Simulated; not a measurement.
# Quasi-harmonic free energies of Cu

Copper (Cu) in the cubic space group Fm3̄m. Phonons at six volumes (LDA) give the vibrational free energy that is added to the static energy. Triangles mark the minima; the curves are shifted so that they don't overlap.

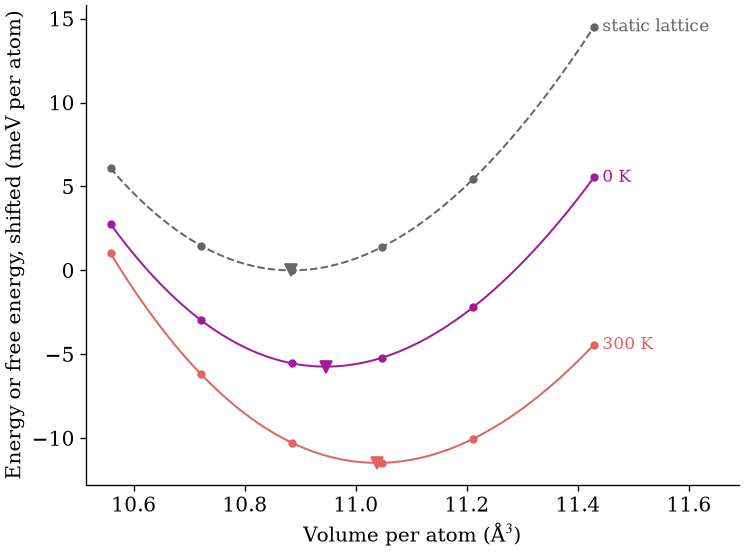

Zero-point vibrations alone move the best volume from 10.88 to 10.95 Å³ per atom, by 0.58 %. At 300 K the minimum lies at 11.04 Å³, 0.8 % above that at 0 K. Where phonons soften on expansion, a larger volume gains entropy, and with temperature that outweighs the elastic cost.

Values given without a source come from calculations.

Run time: 92 s on 8 threads of Arm Neoverse V1, shared host (DFPT phonons, LDA, Cu, 1 atom, k-mesh 20×20×20, cutoff 420 eV, q-mesh 4×4×4).
